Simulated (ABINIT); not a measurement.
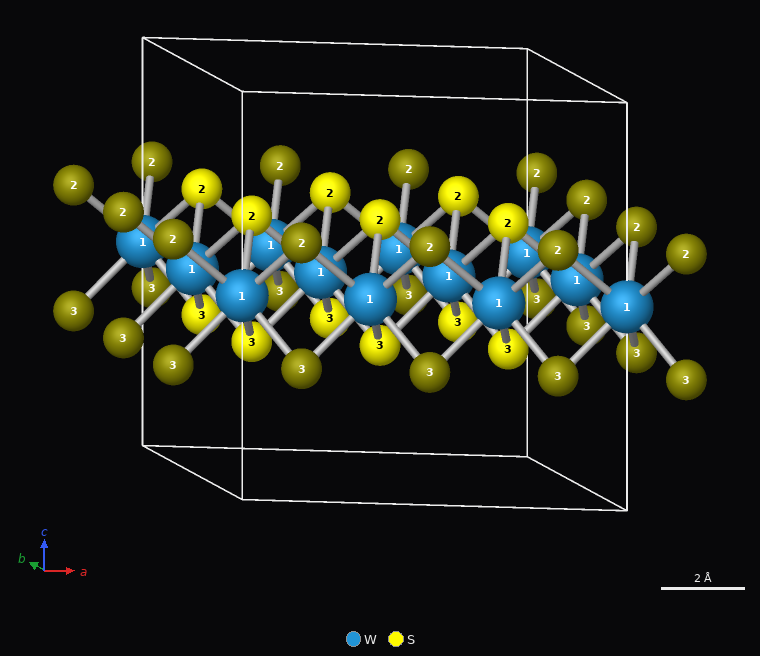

*The structure (ball-and-stick view of the 3 × 2 repeat of the cell, with the vacuum cut short, seen slightly off an axis; neighbours outside the cell are drawn fainter; atoms are numbered from 1 in the order of the input). An atom can appear more than once, as a periodic image.*

**Run report: WS2, phonon calculation (part 1 of 4)**

The run: phonon calculation of WS2 (3 atoms in the cell). Method and program: Kohn-Sham DFT of a periodic cell, LDA, PseudoDojo NC SR LDA v0.4.1 standard, no spin polarisation (ABINIT 10.8.3).

The structure derives from a Materials Project entry.

## The program's output
```
.Version 10.8.3 of ABINIT
 DATASET    1 : space group P-6 m 2 (#187); Bravais hP (primitive hexag.)
================================================================================
 Values of the parameters that define the memory need for DATASET  1.
     intxc =       0    ionmov =       0      iscf =       7    lmnmax =       8
     lnmax =       8     mgfft =     180  mpssoang =       4    mqgrid =    8531
     natom =       3  nloc_mem =       1    nspden =       1   nspinor =       1
    nsppol =       1      nsym =      12    n1xccc =    2501    ntypat =       2
    occopt =       1   xclevel =       1
       mpw =        9595          nfft =      184320          nkpt =          10
================================================================================
================================================================================

 DATASET    2 : space group P-6 m 2 (#187); Bravais hP (primitive hexag.)
================================================================================
 Values of the parameters that define the memory need for DATASET  2 (RF).
     intxc =       0      iscf =      -3    lmnmax =       8     lnmax =       8
     mgfft =     180  mpssoang =       4    mqgrid =    8531     natom =       3
  nloc_mem =       1    nspden =       1   nspinor =       1    nsppol =       1
      nsym =      12    n1xccc =    2501    ntypat =       2    occopt =       1
   xclevel =       1
      nfft =      184320          nkpt =          64
================================================================================
================================================================================

 DATASET    3 : space group P-6 m 2 (#187); Bravais hP (primitive hexag.)
================================================================================
 Values of the parameters that define the memory need for DATASET  3 (RF).
     intxc =       0      iscf =       7    lmnmax =       8     lnmax =       8
     mgfft =     180  mpssoang =       4    mqgrid =    8531     natom =       3
  nloc_mem =       1    nspden =       1   nspinor =       1    nsppol =       1
      nsym =      12    n1xccc =    2501    ntypat =       2    occopt =       1
   xclevel =       1
      nfft =      184320          nkpt =          64
================================================================================
================================================================================

--------------------------------------------------------------------------------
------------- Echo of variables that govern the present computation ------------
--------------------------------------------------------------------------------
 -outvars: echo values of preprocessed input variables --------
            acell      5.9026875603E+00  5.9026875549E+00  3.2031677160E+01 Bohr
              amu      1.83850000E+02  3.20660000E+01
          chkprim           0
      chksymtnons           0
           diemac      6.00000000E+00
             ecut      3.50000000E+01 Hartree
           ecutsm      5.00000000E-01 Hartree
           getddk1          0
           getddk2          0
           getddk3          2
           getwfk1          0
           getwfk2          1
           getwfk3          1
             iscf1          7
             iscf2         -3
             iscf3          7
              ixc           7
           jdtset        1    2    3
                       outvar_i_n : Printing only first  50 k-points.
           kptopt1          1
           kptopt2          2
           kptopt3          2
         kptrlatt        8    0    0      0    8    0      0    0    2
          kptrlen      4.72215004E+01
            natom           3
            nband1         13
            nband2         13
            nband3         13
           ndtset           3
            ngfft          32      32     180
             nkpt1         10
             nkpt2         64
             nkpt3         64
             nqpt1          0
             nqpt2          1
             nqpt3          1
            nstep          80
             nsym          12
           ntypat           2
        optdriver1          0
        optdriver2          1
        optdriver3          1
           prtden           0
        prtebands           0
           prteig           0
            prtwf1          1
            prtwf2          1
            prtwf3          0
           rfelfd1          0
           rfelfd2          2
           rfelfd3          3
           rfphon1          0
           rfphon2          0
           rfphon3          1
            rprim      1.0000000000E+00  0.0000000000E+00  0.0000000000E+00
                      -5.0000000050E-01  8.6602540350E-01  0.0000000000E+00
                       0.0000000000E+00  0.0000000000E+00  1.0000000000E+00
           shiftk      0.00000000E+00  0.00000000E+00  5.00000000E-01
          spgroup         187
           tolsym      1.00000000E-06
           tolvrs1     1.00000000E-15
           tolvrs2     0.00000000E+00
           tolvrs3     1.00000000E-08
           tolwfr1     0.00000000E+00
           tolwfr2     1.00000000E-18
           tolwfr3     0.00000000E+00
            typat      1  2  2
                       outvars : Printing only first  50 k-points.
           xangst      0.0000000000E+00  0.0000000000E+00  0.0000000000E+00
                      -8.8670248938E-11  1.8033926721E+00  1.5595665080E+00
                      -8.8670248938E-11  1.8033926721E+00  1.5390867060E+01
            xcart      0.0000000000E+00  0.0000000000E+00  0.0000000000E+00
                      -1.6756248601E-10  3.4079182476E+00  2.9471535753E+00
                      -1.6756248601E-10  3.4079182476E+00  2.9084523585E+01
             xred      0.0000000000E+00  0.0000000000E+00  0.0000000000E+00
                       3.3333333333E-01  6.6666666667E-01  9.2007470000E-02
                       3.3333333333E-01  6.6666666667E-01  9.0799253000E-01
            znucl       74.00000   16.00000

================================================================================

 chkinp: Checking input parameters for consistency, jdtset=   1.

 chkinp: Checking input parameters for consistency, jdtset=   2.

 chkinp: Checking input parameters for consistency, jdtset=   3.

================================================================================
== DATASET  1 ==================================================================

--- !DatasetInfo
iteration_state: {dtset: 1, }
dimensions: {natom: 3, nkpt: 10, mband: 13, nsppol: 1, nspinor: 1, nspden: 1, mpw: 9595, }
cutoff_energies: {ecut:  35.0, pawecutdg:  -1.0, }
electrons: {nelect:   2.60000000E+01, charge:   0.00000000E+00, occopt:   1.00000000E+00, tsmear:   1.00000000E-02, }
meta: {optdriver: 0, ionmov: 0, optcell: 0, iscf: 7, paral_kgb: 0, }
...

 Exchange-correlation functional for the present dataset will be:
  LDA: Perdew-Wang 92 LSD fit to Ceperley-Alder data - ixc=7
  J.P.Perdew and Y.Wang, PRB 45, 13244 (1992)

 Real(R)+Recip(G) space primitive vectors, cartesian coordinates (Bohr,Bohr^-1):
 R(1)=  5.9026876  0.0000000  0.0000000  G(1)=  0.1694144  0.0978114  0.0000000
 R(2)= -2.9513438  5.1118774  0.0000000  G(2)=  0.0000000  0.1956228  0.0000000
 R(3)=  0.0000000  0.0000000 32.0316772  G(3)=  0.0000000  0.0000000  0.0312191
 Unit cell volume ucvol=  9.6651790E+02 bohr^3
 Angles (23,13,12)=  9.00000000E+01  9.00000000E+01  1.20000000E+02 degrees

 getcut: wavevector=  0.0000  0.0000  0.0000  ngfft=  32  32 180
         ecut(hartree)=     35.000   => boxcut(ratio)=   2.03564

--- Pseudopotential description ------------------------------------------------
- pspini: atom type   1  psp file is ./W.upf
  74.00000  14.00000  180309                  znucl, zion, pspdat
12 -1012 3 -1 1380                            pspcod,pspxc,lmax,lloc,mmax
     nproj     2     2     2     2

- pspini: atom type   2  psp file is ./S.upf
  16.00000   6.00000  180309                  znucl, zion, pspdat
12 -1012 2 -1 1132                            pspcod,pspxc,lmax,lloc,mmax
     nproj     2     2     2     0

   7.42794390E+02                                ecore*ucvol(ha*bohr**3)
--------------------------------------------------------------------------------

================================================================================

--- !BeginCycle
iteration_state: {dtset: 1, }
solver: {iscf: 7, nstep: 80, nline: 4, wfoptalg: 0, }
tolerances: {tolvrs: 1.00E-15, }
...

     iter   Etot(hartree)      deltaE(h)  residm     vres2
 ETOT  1  -97.921314692867    -9.792E+01 5.292E-02 3.581E+02
 ETOT  2  -97.651511905888     2.698E-01 5.819E-03 9.368E+03
 ETOT  3  -98.088795952960    -4.373E-01 1.385E-03 1.084E+03
 ETOT  4  -98.137502939902    -4.871E-02 3.315E-04 1.010E+02
 ETOT  5  -98.139083883309    -1.581E-03 3.544E-05 7.925E+00
 ETOT  6  -98.139512041085    -4.282E-04 9.684E-06 7.978E+00
 ETOT  7  -98.139608653890    -9.661E-05 2.624E-06 3.156E-01
 ETOT  8  -98.139604525999     4.128E-06 1.465E-07 5.272E-01
 ETOT  9  -98.139623719768    -1.919E-05 1.579E-07 7.582E-03
 ETOT 10  -98.139623788266    -6.850E-08 6.721E-09 2.623E-03
 ETOT 11  -98.139623817058    -2.879E-08 5.479E-10 9.656E-05
 ETOT 12  -98.139623820699    -3.641E-09 6.653E-11 2.274E-05
 ETOT 13  -98.139623821288    -5.890E-10 1.065E-11 6.231E-07
 ETOT 14  -98.139623821322    -3.440E-11 1.408E-12 5.911E-08
 ETOT 15  -98.139623821311     1.090E-11 2.285E-13 1.258E-08
 ETOT 16  -98.139623821338    -2.687E-11 4.319E-14 2.195E-09
 ETOT 17  -98.139623821337     5.400E-13 1.224E-14 4.304E-10
 ETOT 18  -98.139623821309     2.855E-11 1.354E-15 1.264E-11
 ETOT 19  -98.139623821307     1.705E-12 3.300E-16 7.684E-12
 ETOT 20  -98.139623821340    -3.314E-11 5.156E-17 1.381E-12
 ETOT 21  -98.139623821358    -1.752E-11 1.355E-17 5.807E-14
 ETOT 22  -98.139623821361    -3.141E-12 2.808E-18 2.115E-14
 ETOT 23  -98.139623821359     1.876E-12 4.908E-19 6.184E-16

 At SCF step   23       vres2   =  6.18E-16 < tolvrs=  1.00E-15 =>converged.

 Cartesian components of stress tensor (hartree/bohr^3)
  sigma(1 1)= -3.23165122E-08  sigma(3 2)=  0.00000000E+00
  sigma(2 2)= -3.23145351E-08  sigma(3 1)=  0.00000000E+00
  sigma(3 3)= -4.91532990E-08  sigma(2 1)=  3.90947491E-14

--- !ResultsGS
iteration_state: {dtset: 1, }
comment   : Summary of ground state results
lattice_vectors:
- [  5.9026876,   0.0000000,   0.0000000, ]
- [ -2.9513438,   5.1118774,   0.0000000, ]
- [  0.0000000,   0.0000000,  32.0316772, ]
lattice_lengths: [   5.90269,    5.90269,   32.03168, ]
lattice_angles: [ 90.000,  90.000, 120.000, ] # degrees, (23, 13, 12)
lattice_volume:   9.6651790E+02
convergence: {deltae:  1.876E-12, res2:  6.184E-16, residm:  4.908E-19, diffor: null, }
etotal    :  -9.81396238E+01
entropy   :   0.00000000E+00
fermie    :  -2.52171241E-02
cartesian_stress_tensor: # hartree/bohr^3
- [ -3.23165122E-08,   3.90947491E-14,   0.00000000E+00, ]
- [  3.90947491E-14,  -3.23145351E-08,   0.00000000E+00, ]
- [  0.00000000E+00,   0.00000000E+00,  -4.91532990E-08, ]
pressure_GPa:   1.1159E-03
xred      :
- [  0.0000E+00,   0.0000E+00,   0.0000E+00,  W]
- [  3.3333E-01,   6.6667E-01,   9.2007E-02,  S]
- [  3.3333E-01,   6.6667E-01,   9.0799E-01,  S]
cartesian_forces: # hartree/bohr
- [ -1.55706966E-26,  -8.98974587E-27,  -0.00000000E+00, ]
- [  7.78534829E-27,   4.49487293E-27,   5.51516170E-06, ]
- [  7.78534829E-27,   4.49487293E-27,  -5.51516170E-06, ]
force_length_stats: {min:   1.79794917E-26, max:   5.51516170E-06, mean:   3.67677447E-06, }
...

 Integrated electronic density in atomic spheres:
 ------------------------------------------------
 Atom  Sphere_radius  Integrated_density
    1        2.00000         10.21416900
    2        2.00000          3.97355779
    3        2.00000          3.97355779
================================================================================

 ----iterations are completed or convergence reached----

 Mean square residual over all n,k,spin=   52.500E-22; max=  49.079E-20
 reduced coordinates (array xred) for    3 atoms
       0.000000000000      0.000000000000      0.000000000000
       0.333333333333      0.666666666667      0.092007470000
       0.333333333333      0.666666666667      0.907992530000
 rms dE/dt=  8.3278E-05; max dE/dt=  1.7666E-04; dE/dt below (all hartree)
    1       0.000000000000      0.000000000000      0.000000000000
    2       0.000000000000      0.000000000000     -0.000176659879
    3       0.000000000000      0.000000000000      0.000176659879

 cartesian coordinates (angstrom) at end:
    1      0.00000000000000     0.00000000000000     0.00000000000000
    2     -0.00000000008867     1.80339267205050     1.55956650804277
    3     -0.00000000008867     1.80339267205050    15.39086706047908

 cartesian forces (hartree/bohr) at end:
    1     -0.00000000000000    -0.00000000000000    -0.00000000000000
    2      0.00000000000000     0.00000000000000     0.00000551516170
    3      0.00000000000000     0.00000000000000    -0.00000551516170
 frms,max,avg= 2.5998722E-06 5.5151617E-06   0.000E+00  0.000E+00  0.000E+00 h/b

 cartesian forces (eV/Angstrom) at end:
    1     -0.00000000000000    -0.00000000000000    -0.00000000000000
    2      0.00000000000000     0.00000000000000     0.00028360101739
    3      0.00000000000000     0.00000000000000    -0.00028360101739
 frms,max,avg= 1.3369080E-04 2.8360102E-04   0.000E+00  0.000E+00  0.000E+00 e/A
 length scales=  5.902687560300  5.902687554900 32.031677159900 bohr
              =  3.123567737872  3.123567735015 16.950433568522 angstroms
 Fermi (or HOMO) energy (hartree) =  -0.02522   Average Vxc (hartree)=  -0.17636
 Eigenvalues (hartree) for nkpt=  10  k points:
 kpt#   1, nband= 13, wtk=  0.01563, kpt=  0.0000  0.0000  0.2500 (reduced coord)
  -2.73445   -1.42224   -1.41397   -1.41397   -0.56885   -0.50449   -0.26048   -0.12511
  -0.12511   -0.10056   -0.07678   -0.07678   -0.02522
 prteigrs : prtvol=0 or 1, do not print more k-points.

--- !EnergyTerms
iteration_state     : {dtset: 1, }
comment             : Components of total free energy in Hartree
kinetic             :  2.82286033158135E+01
hartree             :  2.24027898046427E+02
xc                  : -2.28736975730333E+01
Ewald energy        :  1.48322386663790E+02
psp_core            :  7.68526262987004E-01
local_psp           : -4.92397546667752E+02
non_local_psp       :  1.57842061304093E+01
total_energy        : -9.81396238213591E+01
total_energy_eV     : -2.67051520983828E+03
band_energy         : -1.79350732078030E+01
...

 Cartesian components of stress tensor (hartree/bohr^3)
  sigma(1 1)= -3.23165122E-08  sigma(3 2)=  0.00000000E+00
  sigma(2 2)= -3.23145351E-08  sigma(3 1)=  0.00000000E+00
  sigma(3 3)= -4.91532990E-08  sigma(2 1)=  3.90947491E-14

-Cartesian components of stress tensor (GPa)         [Pressure=  1.1159E-03 GPa]
- sigma(1 1)= -9.50784614E-04  sigma(3 2)=  0.00000000E+00
- sigma(2 2)= -9.50726446E-04  sigma(3 1)=  0.00000000E+00
- sigma(3 3)= -1.44613998E-03  sigma(2 1)=  1.15020723E-09

================================================================================
== DATASET  2 ==================================================================

--- !DatasetInfo
iteration_state: {dtset: 2, }
dimensions: {natom: 3, nkpt: 64, mband: 13, nsppol: 1, nspinor: 1, nspden: 1, mpw: 9595, }
cutoff_energies: {ecut:  35.0, pawecutdg:  -1.0, }
electrons: {nelect:   2.60000000E+01, charge:   0.00000000E+00, occopt:   1.00000000E+00, tsmear:   1.00000000E-02, }
meta: {optdriver: 1, rfelfd: 2, }
...

 mkfilename : getwfk/=0, take file _WFK from output of DATASET   1.

 Exchange-correlation functional for the present dataset will be:
  LDA: Perdew-Wang 92 LSD fit to Ceperley-Alder data - ixc=7
  J.P.Perdew and Y.Wang, PRB 45, 13244 (1992)
```

A run of the LDA phonon calculation behind this took 6.1 min of wall time on 4 MPI ranks of AMD EPYC 9R45 (Zen 5). The host was shared, so the time is rough.
